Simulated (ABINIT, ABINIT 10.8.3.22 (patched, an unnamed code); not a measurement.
## How the form of the self-energy moves the gap of KBr (Pm-3m)

How much does the gap of KBr (Pm-3m) depend on the approximation to the self-energy?

Main program and level: ABINIT 10.8.3.22 (patched build); LDA and many-body steps on it, plane waves.

**1. Set-up**

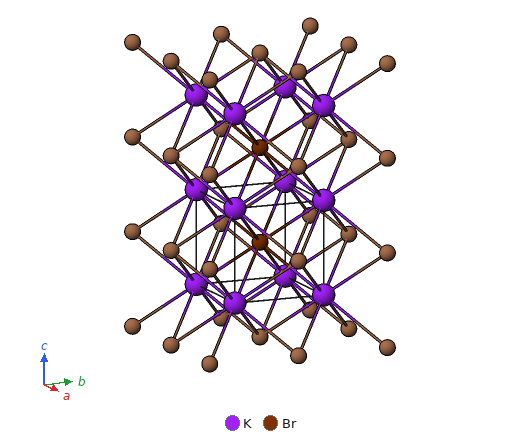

The starting structure, seen slightly off an axis (potassium purple, bromine brown). 1×1×2 cells are drawn. Some periodic images of atoms are drawn too.

The cell and positions are those that the Materials Project relaxed with its own functionals (PBE, PBE+U or r2SCAN), kept fixed. This is not the form that KBr usually takes at ambient conditions.

**2. Empty states on the mesh, 2×2×2 mesh, 125 bands**

This step: ABINIT 10.8.3.22 (patched build); DFT, LDA, plane waves, norm-conserving pseudopotentials.

The sums over transitions need many empty states on a uniform mesh; this step solves for them.

Input file run.abi:

```
acell 3*1.0 Angstrom
rprim 
  4.043499000000 0.000000000000 0.000000000000
  0.000000000000 4.043499000000 0.000000000000
  0.000000000000 0.000000000000 4.043499000000
ntypat 2
znucl 19 35
natom 2
typat 1 2
xred 
  0.000000000000 0.000000000000 0.000000000000
  0.500000000000 0.500000000000 0.500000000000
pp_dirpath "pseudos"
pseudos "K.upf, Br.upf"
ecut 32
ngkpt 2 2 2
nshiftk 1
shiftk 0 0 0
kptopt 1
chksymbreak 0
iscf -2
irdden 1
istwfk *1
nband 125
nbdbuf 10
tolwfr 1e-09
nstep 60
prtvol 0
indata_prefix "in"
outdata_prefix "out"
tmpdata_prefix "tmp"
```

Launch:

```bash
$ abinit run.abi > log
```

Numbers of over 12 decimals in the logs are rounded to 6 here.

Log:

```text
.Version 10.8.3.22 of ABINIT. v10.8.2 released Aug 2026.

 Symmetries : space group Pm -3 m (#221); Bravais cP (primitive cubic)
[... echo of the input left out ...]
== DATASET  1 ==================================================================
-   mpi_nproc: 1, omp_nthreads: -1 (-1 if OMP is not activated)

--- !DatasetInfo
iteration_state: {dtset: 1, }
dimensions: {natom: 2, nkpt: 4, mband: 125, nsppol: 1, nspinor: 1, nspden: 1, mpw: 3900, }
cutoff_energies: {ecut:  32.0, pawecutdg:  -1.0, }
[...]
2.67370    2.75949    2.75949    2.75949    2.76284    2.78041    2.78041    2.85731
   2.85731    2.85731    2.85976    2.85976    2.85976    2.87695    2.87695    2.94106
   2.94145    2.94227    2.94938    2.94950    2.95144
 prteigrs : prtvol=0 or 1, do not print more k-points.

== END DATASET(S) ==============================================================
================================================================================

 -outvars: echo values of variables after computation  --------
            nband         125
             nkpt           4
          spgroup         221
 [... the other variables as echoed above ...]

 Calculation completed.
```

Run time: 62 s. Hardware: 1 MPI rank of Arm Neoverse V1, shared host; peak memory 0.1 GiB.

Numbers from this step:

| Item | Value |
| --- | --- |
| gap | 3.473 eV |
| k of the valence top | 0.5, 0.5, 0 |
| k of the conduction bottom | 0, 0, 0 |
| least direct gap | 3.741 eV |
| k points computed | 4 |
| lowest point of the top converged band, above the valence top | 72.6604 eV |

On this mesh the gap is 3.473 eV.

The density comes from a self-consistent run that is not shown.

**3. Screening, 2×2×2 mesh, 51 bands, screening to 114.3 eV**

The RPA dielectric matrix is built and inverted for each q.

This step: RPA screening on LDA, plane waves, norm-conserving pseudopotentials.

Edit run.abi of step 2 so:

```diff
@@ -20,10 +20,11 @@
 chksymbreak 0
-iscf -2
-irdden 1
 istwfk *1
-nband 125
-nbdbuf 10
-tolwfr 1e-09
-nstep 60
-prtvol 0
+occopt 1
+irdwfk 1
+optdriver 3
+nband 51
+ecuteps 4.2
+inclvkb 2
+awtr 1
+symchi 1
 indata_prefix "in"
```

Launch:

```bash
$ abinit run.abi > log
```

Log:

```text
.Version 10.8.3.22 of ABINIT. v10.8.2 released Aug 2026.

 Symmetries : space group Pm -3 m (#221); Bravais cP (primitive cubic)
[... echo of the input left out ...]
== DATASET  1 ==================================================================
-   mpi_nproc: 1, omp_nthreads: -1 (-1 if OMP is not activated)

--- !DatasetInfo
iteration_state: {dtset: 1, }
dimensions: {natom: 2, nkpt: 4, mband: 51, nsppol: 1, nspinor: 1, nspden: 1, mpw: 3900, }
cutoff_energies: {ecut:  32.0, pawecutdg:  -1.0, }
electrons: {nelect:   1.60000000E+01, charge:   0.00000000E+00, occopt:   1.00000000E+00, tsmear:   1.00000000E-02, }

 SCREENING: Calculation of the susceptibility and dielectric matrices

 Based on a program developped by R.W. Godby, V. Olevano, G. Onida, and L. Reining.
 Incorporated in ABINIT by V. Olevano, G.-M. Rignanese, and M. Torrent.
.Using double precision arithmetic ; gwpc =  8

[... cell and pseudopotentials left out ...]
--------------------------------------------------------------------------------

 ==== K-mesh for the wavefunctions ====
 Number of points in the irreducible wedge :     4
[... list of points left out ...]
 Together with 48 symmetry operations and time-reversal symmetry
 yields     8 points in the full Brillouin Zone.

 ==== Q-mesh for the screening function ====
 Number of points in the irreducible wedge :     4
[... list of points left out ...]
 Together with 48 symmetry operations and time-reversal symmetry
 yields     8 points in the full Brillouin Zone.

 setmesh: FFT mesh size selected  =    27x   27x   27
          total number of points  =        19683

 vcoul_init : cutoff-mode = AUXILIARY_FUNCTION
 q-points for optical limit:   1
     1)      0.000010    0.000020    0.000030

- screening: taking advantage of time-reversal symmetry
- Maximum band index for partially occupied states nbvw = 8
- Remaining bands to be divided among processors   nbcw = 43
- Number of bands treated by each node ~43

 Number of electrons calculated from density =   16.0000; Expected =   16.0000
 average of density, n =  0.035863
 r_s =    1.8811
 omega_plasma =   18.2676 [eV]

 calculating chi0 at frequencies [eV] :
  1    0.000000E+00    0.000000E+00
  2    0.000000E+00    1.826759E+01

--------------------------------------------------------------------------------
  q-point number  1        q = ( 0.000000, 0.000000, 0.000000) [r.l.u.]
--------------------------------------------------------------------------------
[... chi0 elements left out ...]
 For q-point:  0.000010 0.000020 0.000030
  dielectric constant =   3.6039
  dielectric constant without local fields =   4.2526

  Average fulfillment of the sum rule on Im[epsilon] for q-point    1 :     59.91  [%]
[... wings left out ...]
  q-point number  2        q = ( 0.500000, 0.000000, 0.000000) [r.l.u.]
--------------------------------------------------------------------------------
[... chi0 elements left out ...]
  Average fulfillment of the sum rule on Im[epsilon] for q-point    2 :     70.42  [%]

 [... 2 further q-points ...]
```

Elapsed: 5.8 s, on 1 MPI rank; peak memory 0.14 GiB.

This step gave:

- ε∞ with local fields, on this mesh, along the program's q direction: 3.604
- the same without local fields: 4.253
- plasma frequency: 18.27 eV
- plane waves in the screening matrix: 179

Local fields lower ε∞ by 15 %. On a Γ-centred mesh this coarse the value itself is usually too large, while a short band sum pulls it down.

**4. G0W0, Godby-Needs plasmon pole**

The self-energy is evaluated for the states that the input lists, and the levels follow from it, in one-shot runs by the linearised quasiparticle equation.

This step: G0W0 on LDA, plane waves, norm-conserving pseudopotentials.

Edit run.abi of step 3 so:

```diff
@@ -23,8 +23,17 @@
 irdwfk 1
-optdriver 3
+optdriver 4
 nband 51
+gwcalctyp 0
+ecutsigx 32
+symsigma 1
+nkptgw 2
+kptgw 
+  0.5000000000 0.5000000000 0.0000000000
+  0.0000000000 0.0000000000 0.0000000000
+bdgw 
+  6 10
+  6 11
 ecuteps 4.2
-inclvkb 2
-awtr 1
-symchi 1
+irdscr 1
+ppmodel 1
 indata_prefix "in"
```

Launch:

```bash
$ abinit run.abi > log
```

Log:

```text
.Version 10.8.3.22 of ABINIT. v10.8.2 released Aug 2026.

 Symmetries : space group Pm -3 m (#221); Bravais cP (primitive cubic)
[... echo of the input left out ...]
== DATASET  1 ==================================================================
-   mpi_nproc: 1, omp_nthreads: -1 (-1 if OMP is not activated)

--- !DatasetInfo
iteration_state: {dtset: 1, }
dimensions: {natom: 2, nkpt: 4, mband: 51, nsppol: 1, nspinor: 1, nspden: 1, mpw: 3900, }
cutoff_energies: {ecut:  32.0, pawecutdg:  -1.0, }
electrons: {nelect:   1.60000000E+01, charge:   0.00000000E+00, occopt:   1.00000000E+00, tsmear:   1.00000000E-02, }

 SIGMA: Calculation of the GW corrections

 Based on a program developped by R.W. Godby, V. Olevano, G. Onida, and L. Reining.
 Incorporated in ABINIT by V. Olevano, G.-M. Rignanese, and M. Torrent.
.Using double precision arithmetic ; gwpc =  8

[... cell and pseudopotentials left out ...]
--------------------------------------------------------------------------------

 ==== K-mesh for the wavefunctions ====
 Number of points in the irreducible wedge :     4
[... list of points left out ...]
 Together with 48 symmetry operations and time-reversal symmetry
 yields     8 points in the full Brillouin Zone.

 ==== Q-mesh for screening function ====
 Number of points in the irreducible wedge :     4
[... list of points left out ...]
 Together with 48 symmetry operations and time-reversal symmetry
 yields     8 points in the full Brillouin Zone.

 vcoul_init : cutoff-mode = AUXILIARY_FUNCTION
 q-points for optical limit:   1
     1)      0.000010    0.000020    0.000030
 setmesh: FFT mesh size selected  =    40x   40x   40
          total number of points  =        64000

 Number of electrons calculated from density =   16.0000; Expected =   16.0000
 average of density, n =  0.035863
 r_s =    1.8811
 omega_plasma =   18.2676 [eV]

 === KS Band Gaps ===
  >>>> For spin  1
   Minimum direct gap =   3.7415 [eV], located at k-point      :   0.0000  0.0000  0.0000
   Fundamental gap    =   3.4734 [eV], Top of valence bands at :   0.5000  0.5000  0.0000
                                       Bottom of conduction at :   0.0000  0.0000  0.0000
 SIGMA fundamental parameters:
 PLASMON POLE MODEL  1
 number of plane-waves for SigmaX                 3887
 number of plane-waves for SigmaC and W            179
 number of plane-waves for wavefunctions          3887
 number of bands                                    51
 number of independent spin polarizations            1
 number of spinorial components                      1
 number of k-points in IBZ                           4
 number of q-points in IBZ                           4
 number of symmetry operations                      48
 number of k-points in BZ                            8
 number of q-points in BZ                            8
 number of frequencies for dSigma/dE                 9
 frequency step for dSigma/dE [eV]                0.25
 number of omega for Sigma on real axis              0
 max omega for Sigma on real axis  [eV]           0.00
 zcut for avoiding poles [eV]                     0.10

 EPSILON^-1 parameters (SCR file):
 dimension of the eps^-1 matrix on file            179
 dimension of the eps^-1 matrix used               179
 number of plane-waves for wavefunctions          3887
 number of bands                                    51
 number of q-points in IBZ                           4
 number of frequencies                               2
 number of real frequencies                          1
 number of imag frequencies                          1

 matrix elements of self-energy operator (all in [eV])

 Perturbative Calculation

--- !SelfEnergy_ee
iteration_state: {dtset: 1, }
kpoint     : [   0.500,    0.500,    0.000, ]
spin       : 1
KS_gap     :    4.912
QP_gap     :    7.342
Delta_QP_KS:    2.430
data: !SigmaeeData |
     Band     E0 <VxcDFT>   SigX SigC(E0)      Z dSigC/dE  Sig(E)    E-E0       E
        6  -0.485 -11.786 -15.596   2.367   0.804  -0.243 -12.947  -1.161  -1.646
        7  -0.485 -11.786 -15.596   2.367   0.804  -0.243 -12.947  -1.161  -1.646
        8   0.934 -12.877 -16.623   2.462   0.807  -0.238 -13.913  -1.036  -0.102
        9   5.846  -7.855  -3.158  -3.053   0.847  -0.180  -6.462   1.393   7.239
       10   7.173  -9.021  -3.831  -3.062   0.844  -0.184  -7.224   1.797   8.971

--- !SelfEnergy_ee
iteration_state: {dtset: 1, }
kpoint     : [   0.000,    0.000,    0.000, ]
spin       : 1
KS_gap     :    3.741
QP_gap     :    6.083
Delta_QP_KS:    2.341
data: !SigmaeeData |
     Band     E0 <VxcDFT>   SigX SigC(E0)      Z dSigC/dE  Sig(E)    E-E0       E
        6   0.666 -12.659 -16.413   2.434   0.808  -0.238 -13.725  -1.066  -0.400
        7   0.666 -12.659 -16.413   2.434   0.808  -0.238 -13.725  -1.066  -0.400
        8   0.666 -12.659 -16.413   2.434   0.808  -0.238 -13.725  -1.066  -0.400
        9   4.407  -7.880  -3.262  -3.112   0.846  -0.182  -6.605   1.275   5.682
       10   6.528  -8.328  -3.363  -3.029   0.847  -0.181  -6.689   1.639   8.167
       11   6.528  -8.328  -3.363  -3.029   0.847  -0.181  -6.689   1.639   8.167

== END DATASET(S) ==============================================================
================================================================================

 -outvars: echo values of variables after computation  --------
           etotal      0.0000000000E+00
            nband          51
             nkpt           4
          spgroup         221
 [... the other variables as echoed above ...]

 Calculation completed.
```

Run time: 7 s. Hardware: 1 MPI rank; peak memory 0.16 GiB.

Numbers from this step:

```yaml
g0w0_gap_on_the_points_computed: 5.784 eV
starting_gap_on_the_mesh: 3.473 eV
k_of_the_valence_top: 0.5, 0.5, 0
k_of_the_conduction_bottom: 0, 0, 0
z_at_the_valence_top: 0.807
z_at_the_conduction_bottom: 0.846
least_direct_g0w0_gap_on_the_computed_points: 6.082 eV
```

The gap on the mesh goes from 3.47 eV to 5.78 eV, a correction of +2.31 eV.

**5. G0W0, Hybertsen-Louie plasmon pole**

Edit run.abi of step 4 so:

```diff
@@ -37,3 +37,3 @@
 irdscr 1
-ppmodel 1
+ppmodel 2
 indata_prefix "in"
```

Launch:

```bash
$ abinit run.abi > log
```

Log:

```text
.Version 10.8.3.22 of ABINIT. v10.8.2 released Aug 2026.

 Symmetries : space group Pm -3 m (#221); Bravais cP (primitive cubic)
[... echo of the input left out ...]
== DATASET  1 ==================================================================
-   mpi_nproc: 1, omp_nthreads: -1 (-1 if OMP is not activated)

--- !DatasetInfo
iteration_state: {dtset: 1, }
dimensions: {natom: 2, nkpt: 4, mband: 51, nsppol: 1, nspinor: 1, nspden: 1, mpw: 3900, }
cutoff_energies: {ecut:  32.0, pawecutdg:  -1.0, }
electrons: {nelect:   1.60000000E+01, charge:   0.00000000E+00, occopt:   1.00000000E+00, tsmear:   1.00000000E-02, }

 SIGMA: Calculation of the GW corrections

 Based on a program developped by R.W. Godby, V. Olevano, G. Onida, and L. Reining.
 Incorporated in ABINIT by V. Olevano, G.-M. Rignanese, and M. Torrent.
.Using double precision arithmetic ; gwpc =  8

[... cell and pseudopotentials left out ...]
--------------------------------------------------------------------------------

 ==== K-mesh for the wavefunctions ====
 Number of points in the irreducible wedge :     4
[... list of points left out ...]
 Together with 48 symmetry operations and time-reversal symmetry
 yields     8 points in the full Brillouin Zone.

 ==== Q-mesh for screening function ====
 Number of points in the irreducible wedge :     4
[... list of points left out ...]
 Together with 48 symmetry operations and time-reversal symmetry
 yields     8 points in the full Brillouin Zone.

 vcoul_init : cutoff-mode = AUXILIARY_FUNCTION
 q-points for optical limit:   1
     1)      0.000010    0.000020    0.000030
 setmesh: FFT mesh size selected  =    40x   40x   40
          total number of points  =        64000

 Number of electrons calculated from density =   16.0000; Expected =   16.0000
[...]
number of omega for Sigma on real axis              0
 max omega for Sigma on real axis  [eV]           0.00
 zcut for avoiding poles [eV]                     0.10

 EPSILON^-1 parameters (SCR file):
 dimension of the eps^-1 matrix on file            179
 dimension of the eps^-1 matrix used               179
 number of plane-waves for wavefunctions          3887
 number of bands                                    51
 number of q-points in IBZ                           4
 number of frequencies                               2
 number of real frequencies                          1
 number of imag frequencies                          1

 matrix elements of self-energy operator (all in [eV])

 Perturbative Calculation

--- !SelfEnergy_ee
iteration_state: {dtset: 1, }
kpoint     : [   0.500,    0.500,    0.000, ]
spin       : 1
KS_gap     :    4.912
QP_gap     :    7.413
Delta_QP_KS:    2.501
data: !SigmaeeData |
     Band     E0 <VxcDFT>   SigX SigC(E0)      Z dSigC/dE  Sig(E)    E-E0       E
        6  -0.485 -11.786 -15.596   2.121   0.856  -0.168 -13.232  -1.446  -1.932
        7  -0.485 -11.786 -15.596   2.121   0.856  -0.168 -13.232  -1.446  -1.932
        8   0.934 -12.877 -16.623   2.243   0.857  -0.167 -14.165  -1.288  -0.354
[...]
--- !SelfEnergy_ee
iteration_state: {dtset: 1, }
kpoint     : [   0.000,    0.000,    0.000, ]
spin       : 1
KS_gap     :    3.741
QP_gap     :    6.170
Delta_QP_KS:    2.429
data: !SigmaeeData |
     Band     E0 <VxcDFT>   SigX SigC(E0)      Z dSigC/dE  Sig(E)    E-E0       E
[...]
10   6.528  -8.328  -3.363  -3.257   0.873  -0.145  -6.837   1.491   8.019
       11   6.528  -8.328  -3.363  -3.257   0.873  -0.145  -6.837   1.491   8.019

== END DATASET(S) ==============================================================
================================================================================

 -outvars: echo values of variables after computation  --------
           etotal      0.0000000000E+00
            nband          51
             nkpt           4
          spgroup         221
 [... the other variables as echoed above ...]

 Calculation completed.
```

The job ended after 6.8 s (1 MPI rank; peak memory 0.16 GiB).

This step gave:

```
G0W0 gap on the points computed              : 5.87 eV
starting gap on the mesh                     : 3.473 eV
k of the valence top                         : 0.5, 0.5, 0
k of the conduction bottom                   : 0, 0, 0
Z at the valence top                         : 0.857
Z at the conduction bottom                   : 0.873
least direct G0W0 gap on the computed points : 6.17 eV
```

Against G0W0 in ABINIT (2×2×2 mesh, 51 bands, screening to 114.3 eV, Godby-Needs plasmon pole), the gap moves by +0.086 eV.

**6. G0W0, Engel-Farid plasmon pole**

Edit run.abi of step 5 so:

```diff
@@ -37,3 +37,3 @@
 irdscr 1
-ppmodel 2
+ppmodel 4
 indata_prefix "in"
```

Launch:

```bash
$ abinit run.abi > log
```

Log:

```text
.Version 10.8.3.22 of ABINIT. v10.8.2 released Aug 2026.

 Symmetries : space group Pm -3 m (#221); Bravais cP (primitive cubic)
[... echo of the input left out ...]
== DATASET  1 ==================================================================
-   mpi_nproc: 1, omp_nthreads: -1 (-1 if OMP is not activated)

--- !DatasetInfo
iteration_state: {dtset: 1, }
dimensions: {natom: 2, nkpt: 4, mband: 51, nsppol: 1, nspinor: 1, nspden: 1, mpw: 3900, }
cutoff_energies: {ecut:  32.0, pawecutdg:  -1.0, }
[...]
Band     E0 <VxcDFT>   SigX SigC(E0)      Z dSigC/dE  Sig(E)    E-E0       E
[...]
10   6.528  -8.328  -3.363  -3.071   0.847  -0.181  -6.724   1.604   8.131
       11   6.528  -8.328  -3.363  -3.071   0.847  -0.181  -6.724   1.604   8.131

== END DATASET(S) ==============================================================
================================================================================

 -outvars: echo values of variables after computation  --------
           etotal      0.0000000000E+00
            nband          51
             nkpt           4
          spgroup         221
 [... the other variables as echoed above ...]

 Calculation completed.
```

The job ended after 4 s (1 MPI rank; peak memory 0.16 GiB).

Numbers from this step:

```yaml
g0w0_gap_on_the_points_computed: 5.787 eV
starting_gap_on_the_mesh: 3.473 eV
k_of_the_valence_top: 0.5, 0.5, 0
k_of_the_conduction_bottom: 0, 0, 0
least_direct_g0w0_gap_on_the_computed_points: 6.089 eV
```

Against G0W0 in ABINIT (2×2×2 mesh, 51 bands, screening to 114.3 eV, Godby-Needs plasmon pole), the gap moves by +0.003 eV.

[end of part 1 of 2]

[Paths, hosts, dates, memory and timing lines, banners, echoed tables and standing remarks are left out of the program output.]

[Logs are printed without paths, hosts, clocks, repeated set-up lines and the standing remarks that a program may print on its own settings, such as how far it seeks lower states.]

[Runs of the session that timed out or met a known fault of the program may be left out.]

[Hosts, paths, dates, database ids (printed as entryN), source tags and the programs' standing remarks are cut or masked in the printed files.]

[G0W0 gaps are taken among the corrected bands and points alone; a level outside them can change the order at an edge.]

[Where the unnamed code stands beside ABINIT at settings called matched, ABINIT's density can come from a denser mesh and the files from another edition; pairs whose starting gaps differed by over 0.03 eV were left out, so agreement reads better than it is.]
